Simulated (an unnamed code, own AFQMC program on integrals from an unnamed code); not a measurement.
# The arsenic atom (quartet): quantum Monte Carlo beside coupled cluster, cc-pVQZ, part 2 of 2

unnamed code, Gaussian basis, and an in-house AFQMC program on its integrals; all values are calculated; cc-pVQZ, frozen cores. The steps go on from the part before.

## Step 11: Full CI (sextet)

Contents of in.yaml:

```yaml
crystal:
  periodic: [false, false, false]
  atoms:
    - {symbol: As, position_ang: [0.000000, 0.000000, 0.000000]}
basis:
  gaussian: {orbitals: cc-pVQZ}
magnetization: {spin_polarized: false, initial_magnetization: 5}
correlation: {method: fci, electrons: outside_noble_gas}
```

Run with:

```
$ dft run in.yaml --threads 1 --pin off --events-out ev --progress --plain --max-ram 16896MiB --backend cuda --devices 0, --max-vram 18GiB
```

Log, shortened:

```text
Functional definition: HF
  name "HF"
  cite "Fock, Z. Phys. 61, 126 (1930) doi:10.1007/BF01340294"
  parent pbe
[...]
646 factors; integrals over basis functions are off by at most 3.5e-8 eV
[...]
mean field -60783.88927957 eV, -2233.7667302241 hartree, gradient 1.3e-6 eV, S^2 8.750000; 14 other end points of the search recorded, 0 dependent functions left out
[...]
determinant -60783.88927957 eV, -2233.7667302241 hartree, with singles and doubles -60785.03118931 eV, -2233.8086946330 hartree
determinant -60782.91410001 eV, -2233.7308930365 hartree, with singles and doubles -60783.83097684 eV, -2233.7645876385 hartree
determinant -60782.85363716 eV, -2233.7286710676 hartree, with singles and doubles -60783.75441823 eV, -2233.7617741614 hartree
14 core orbitals not correlated: weight in the atoms' cores, before any rotation towards them, 1.000 or more for the frozen orbitals, at most 0.000 for the correlated occupied ones
reference -60783.88927957 eV, -2233.7667302241 hartree; 5, 0 occupied and 49, 54 virtual orbitals, 646 factors
state -60785.06457236 eV, -2233.8099214375 hartree
Total energy: -60785.06457236 eV, -2233.8099214375 hartree
```

Wall time 85 s (1 × NVIDIA H100 80GB HBM3 with 1 thread of AMD EPYC 7R13 (Zen 3), shared host); peak host memory 1.6 GiB.

From the report: 396,458 determinants, symmetry Au.

## Step 12: CCSDT(Q) on UHF

Contents of in.yaml:

```yaml
crystal:
  periodic: [false, false, false]
  atoms:
    - {symbol: As, position_ang: [0.000000, 0.000000, 0.000000]}
basis:
  gaussian: {orbitals: cc-pVQZ}
magnetization: {spin_polarized: true, initial_magnetization: 3}
correlation: {method: ccsdt_q, electrons: outside_noble_gas}
```

Same command.

Log, shortened:

```text
Functional definition: HF
  name "HF"
  cite "Fock, Z. Phys. 61, 126 (1930) doi:10.1007/BF01340294"
  parent pbe
[...]
646 factors; integrals over basis functions are off by at most 3.5e-8 eV
[...]
mean field -60796.75561719 eV, -2234.2395594106 hartree, gradient 2.4e-6 eV, S^2 3.751097; 0 other end points of the search recorded, 0 dependent functions left out
14 core orbitals not correlated: weight in the atoms' cores, before any rotation towards them, 1.000 or more for the frozen orbitals, at most 0.000 for the correlated occupied ones
reference -60796.75561719 eV, -2234.2395594106 hartree; 4, 1 occupied and 50, 53 virtual orbitals, 646 factors
second order -2.08542901 eV of doubles, -0.00000000 eV of singles
cycle   1  -2.35615948 eV  change   -2.7e-1 eV  update   4.5e-2
[...]
cycle  10  -2.53841903 eV  change   -5.7e-7 eV  update   2.7e-7
perturbative correction -0.00264236 eV, -0.0000971050 hartree
Total energy: -60799.29667858 eV, -2234.3329416943 hartree
```

Wall time 4 s (1 × NVIDIA H100 80GB HBM3 with 1 thread of AMD EPYC 7R13 (Zen 3), shared host); peak host memory 1.6 GiB.

From the report: ⟨S²⟩ of the determinant 3.751 (pure quartet: 3.75); correlation -2.5411 eV; T1 0.004; largest double amplitude 0.05.

## Step 13: Phaseless AFQMC, CISD trial on UHF

It reads the integrals that the CCSD(T) run on this determinant wrote.

Run with:

```
$ afqmc ham --method phaseless --trial cisd --walkers 4000 --populations 20 --least-time 60 --time-step 0.005 --steps-per-block 50 --equilibration-blocks 28 --max-blocks 4000 --target-error 8e-05 --factor-cut 1e-05 --start spin_pure --seed 5885 --release-times 0.24,0.5,1,1.5 --release-step 0.02 --release-every 3 --taylor-order 6
```

Log:

```text
orbitals 54  electrons 4 1  factors 402 of 432
reference energy -2234.23955941 Eh
CCSD correlation -0.08933945 Eh in 7 cycles, weight of the determinant in the CISD state 0.9463
energy of the start -2234.328895 Eh
 block  time / (1/Eh)  mean weight  energy / Eh
     1     0.250  1.0001  -2234.329148
     2     0.500  1.0000  -2234.329806
     3     0.750  0.9999  -2234.330461
     4     1.000  1.0000  -2234.330981
     5     1.250  1.0000  -2234.331378
     6     1.500  0.9999  -2234.331799
     7     1.750  1.0000  -2234.331911
     8     2.000  1.0001  -2234.332054
     9     2.250  1.0001  -2234.332297
    10     2.500  1.0002  -2234.332510
    11     2.750  0.9999  -2234.332582
    12     3.000  1.0000  -2234.332561
    13     3.250  1.0000  -2234.332665
    14     3.500  1.0000  -2234.332699
    15     3.750  0.9999  -2234.332929
    16     4.000  1.0002  -2234.332854
    17     4.250  0.9999  -2234.332875
    18     4.500  0.9999  -2234.332797
    19     4.750  0.9999  -2234.332855
    20     5.000  1.0000  -2234.333075
    21     5.250  0.9999  -2234.332965
    22     5.500  0.9999  -2234.332841
    23     5.750  1.0001  -2234.332979
    24     6.000  1.0000  -2234.333033
    25     6.250  0.9999  -2234.332872
    26     6.500  1.0001  -2234.332966
    27     6.750  1.0000  -2234.332938
    28     7.000  1.0002  -2234.332861
    29     7.250  0.9998  -2234.332846
    30     7.500  0.9997  -2234.332810
    31     7.750  0.9999  -2234.332890
    32     8.000  1.0000  -2234.332980
    33     8.250  1.0002  -2234.333012
    34     8.500  1.0001  -2234.332871
    35     8.750  1.0000  -2234.332804
    36     9.000  1.0000  -2234.332938
    37     9.250  1.0002  -2234.332646
    38     9.500  0.9999  -2234.332833
    39     9.750  0.9999  -2234.332947
    40    10.000  1.0003  -2234.332847
    41    10.250  1.0001  -2234.332807
    42    10.500  1.0000  -2234.332827
    43    10.750  1.0001  -2234.332781
    44    11.000  1.0004  -2234.332853
    45    11.250  0.9999  -2234.332789
    46    11.500  1.0002  -2234.332833
    47    11.750  1.0000  -2234.332826
    48    12.000  1.0000  -2234.332952
    49    12.250  1.0003  -2234.332915
    50    12.500  1.0000  -2234.332922
    51    12.750  1.0000  -2234.332991
    52    13.000  0.9999  -2234.333151
    53    13.250  1.0000  -2234.332853
    54    13.500  1.0000  -2234.332711
    55    13.750  0.9999  -2234.332587
    56    14.000  0.9999  -2234.332508
    57    14.250  1.0000  -2234.332548
    58    14.500  1.0000  -2234.332737
    59    14.750  1.0001  -2234.333069
    60    15.000  1.0000  -2234.333060
    61    15.250  0.9998  -2234.333021
    62    15.500  1.0002  -2234.333096
    63    15.750  0.9998  -2234.332909
    64    16.000  0.9998  -2234.333141
    65    16.250  0.9999  -2234.333059
    66    16.500  0.9999  -2234.333066
    67    16.750  1.0000  -2234.333104
    68    17.000  1.0000  -2234.332949
    69    17.250  1.0000  -2234.332861
    70    17.500  0.9999  -2234.333093
    71    17.750  1.0001  -2234.332970
    72    18.000  0.9999  -2234.332735
    73    18.250  1.0002  -2234.332810
    74    18.500  1.0000  -2234.332827
    75    18.750  1.0000  -2234.332877
    76    19.000  0.9999  -2234.332710
    77    19.250  1.0000  -2234.332692
    78    19.500  0.9999  -2234.332752
error from the spread of 20 populations
released: time / (1/Eh)  energy / Eh  error  mean overlap
  0.24  -2234.332905  0.000028  0.9979
  0.50  -2234.332897  0.000030  0.9995
  1.00  -2234.332919  0.000024  0.9991
  1.50  -2234.332936  0.000024  0.9983
energy -2234.332876 +/- 0.000042 Eh
```

Hardware: 1 × NVIDIA H100 80GB HBM3 with 2 threads of AMD EPYC 7R13 (Zen 3), shared host.

Energy -60799.2949 ± 0.0011 eV. Caveats: constraint bias not in the error.

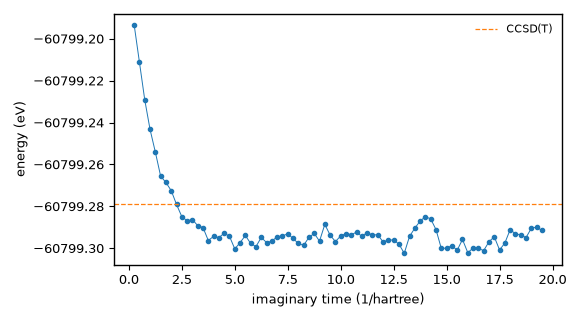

Block energies along the walk.

## Step 14: Phaseless AFQMC, single-determinant trial on UHF

It reads the integrals that the CCSD(T) run on this determinant wrote.

Run with:

```
$ afqmc ham --method phaseless --trial hf --walkers 4000 --populations 20 --least-time 40 --time-step 0.005 --steps-per-block 20 --equilibration-blocks 112 --max-blocks 4000 --target-error 0.00042 --factor-cut 1e-05 --start spin_pure --seed 1263 --taylor-order 6
```

Log:

```text
orbitals 54  electrons 4 1  factors 402 of 432
reference energy -2234.23955941 Eh
CCSD correlation -0.08933945 Eh in 7 cycles, weight of the determinant in the CISD state 0.9463
energy of the start -2234.239562 Eh
 block  time / (1/Eh)  mean weight  energy / Eh
     1     0.100  1.0004  -2234.255889
     2     0.200  1.0004  -2234.268248
     3     0.300  1.0005  -2234.278283
     4     0.400  1.0004  -2234.286630
     5     0.500  1.0004  -2234.293265
     6     0.600  1.0004  -2234.298882
     7     0.700  1.0003  -2234.303664
     8     0.800  1.0002  -2234.307766
     9     0.900  1.0000  -2234.310723
    10     1.000  1.0000  -2234.313543
    13     1.300  1.0002  -2234.318430
    19     1.900  1.0000  -2234.326939
    25     2.500  1.0001  -2234.329861
    31     3.100  1.0000  -2234.333526
    37     3.700  1.0001  -2234.333947
    43     4.300  1.0005  -2234.335209
    49     4.900  1.0002  -2234.335694
    55     5.500  1.0000  -2234.334974
    61     6.100  1.0001  -2234.335070
    67     6.700  0.9999  -2234.332124
    73     7.300  1.0000  -2234.329973
    79     7.900  0.9997  -2234.329434
    85     8.500  1.0000  -2234.332554
    91     9.100  0.9999  -2234.332675
    97     9.700  0.9999  -2234.334229
   103    10.300  0.9998  -2234.332267
   109    10.900  0.9999  -2234.330712
   115    11.500  0.9998  -2234.331351
   121    12.100  1.0001  -2234.332612
   127    12.700  1.0001  -2234.331744
   133    13.300  0.9999  -2234.334366
   139    13.900  0.9999  -2234.333237
   145    14.500  1.0001  -2234.332648
   151    15.100  1.0001  -2234.332843
   157    15.700  0.9998  -2234.331760
   163    16.300  1.0001  -2234.331546
   169    16.900  1.0001  -2234.334996
   175    17.500  0.9998  -2234.333864
   181    18.100  1.0001  -2234.331661
   187    18.700  1.0000  -2234.331085
   193    19.300  0.9999  -2234.331217
   199    19.900  1.0002  -2234.331831
   205    20.500  1.0001  -2234.331095
   211    21.100  0.9999  -2234.330289
   217    21.700  1.0003  -2234.333588
   223    22.300  0.9999  -2234.331563
   229    22.900  1.0002  -2234.331921
   235    23.500  1.0000  -2234.332676
   241    24.100  1.0000  -2234.332475
   247    24.700  1.0001  -2234.333023
error from the spread of 20 populations
energy -2234.332377 +/- 0.000415 Eh
```

Energy -60799.2813 ± 0.0113 eV. Caveats: constraint bias not in the error.

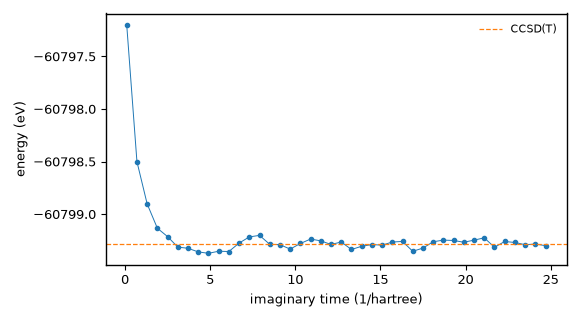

Block energies along the walk.

## Step 15: Free-projection AFQMC, CISD trial on UHF

It reads the integrals that the CCSD(T) run on this determinant wrote.

Run with:

```
$ afqmc ham --method free --trial cisd --walkers 4000 --time-step 0.03 --max-blocks 4000 --target-error 0.00017 --factor-cut 1e-05 --seed 7151 --times 0,0.3,0.6,1.2,1.8,2.4,3.6,4.8,6 --taylor-order 8
```

Log:

```text
orbitals 54  electrons 4 1  factors 402 of 432
reference energy -2234.23955941 Eh
CCSD correlation -0.08933945 Eh in 7 cycles, weight of the determinant in the CISD state 0.9463
repeat  energy at the last time / Eh  error
    10  -2234.332939  0.000051
    20  -2234.332931  0.000031
    30  -2234.332923  0.000025
time / (1/Eh)  energy / Eh  error  mean overlap
  0.00  -2234.328896  0.000002  1.0567
  0.30  -2234.331163  0.000010  1.0556
  0.60  -2234.332041  0.000012  1.0546
  1.20  -2234.332654  0.000017  1.0552
  1.80  -2234.332834  0.000019  1.0564
  2.40  -2234.332906  0.000015  1.0555
  3.60  -2234.332939  0.000020  1.0551
  4.80  -2234.332924  0.000026  1.0606
  6.00  -2234.332928  0.000024  1.0604
energy -2234.332928 +/- 0.000024 Eh
```

Hardware: 1 × NVIDIA H100 80GB HBM3 with 2 threads of AMD EPYC 7R13 (Zen 3), shared host.

Energy -60799.2963 ± 0.0007 eV. Caveats: remainder of the start not in the error.

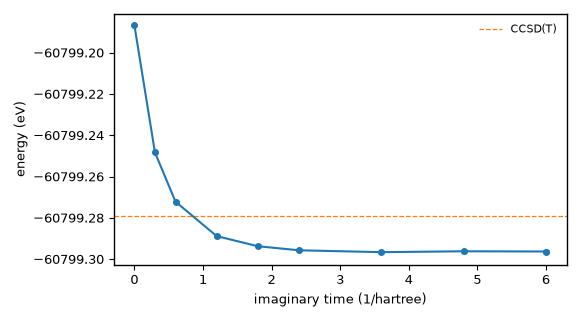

Energy against projection time, with error bars.

## Step 16: All levels side by side

The full CI on restricted orbitals is not used as the yardstick for these unrestricted rows.

On the UHF determinant, counted from CCSDT(Q) (a yardstick, not exact):

```csv
level,energy (eV),from CCSDT(Q) (kJ/mol),statistical error (kJ/mol)
HF,-60796.7556,+245.2,
MP2,-60798.8410,+44.0,
CCSD,-60799.1867,+10.6,
CCSD(T),-60799.2790,+1.7,
CCSDT(Q),-60799.2967,0.0,
"Phaseless AFQMC, CISD trial, step 0.005, 4000 walkers",-60799.2949,+0.2,0.1
"Phaseless AFQMC, single-determinant trial, step 0.005, 4000 walkers",-60799.2813,+1.5,1.1
"Free-projection AFQMC, CISD trial, step 0.03, 4000 walkers",-60799.2963,0.0,0.1
```

The functionals' totals stand on their own zeros and serve differences with other points: PBE -60831.463 eV; r2SCAN -60840.420 eV; PBE0 -60833.337 eV; B3LYP -60841.772 eV; wB97M-V -60837.392 eV; B2PLYP -60829.608 eV.

## Step 17: Summary of results

This closing draws on all 2 parts.

| quantity | value |
| --- | --- |
| CCSD(T) on UHF from CCSDT(Q) | +1.7 kJ/mol |
| Phaseless AFQMC, CISD trial on UHF from CCSDT(Q) | +0.2 ± 0.1 kJ/mol |
| Phaseless AFQMC, single-determinant trial on UHF from CCSDT(Q) | +1.5 ± 1.1 kJ/mol |
| Free-projection AFQMC, CISD trial on UHF from CCSDT(Q) | 0.0 ± 0.1 kJ/mol |

What this shows: On UHF the phaseless walk with the CISD trial lies +0.2 kJ/mol from CCSDT(Q), within three error bars. Free projection has no constraint; at the last time it gives 0.0 ± 0.1 kJ/mol, and from a start that isn't spin pure other spins can mix in. Error bars are statistical and leave out the constraint, the time step and what remains of the start.
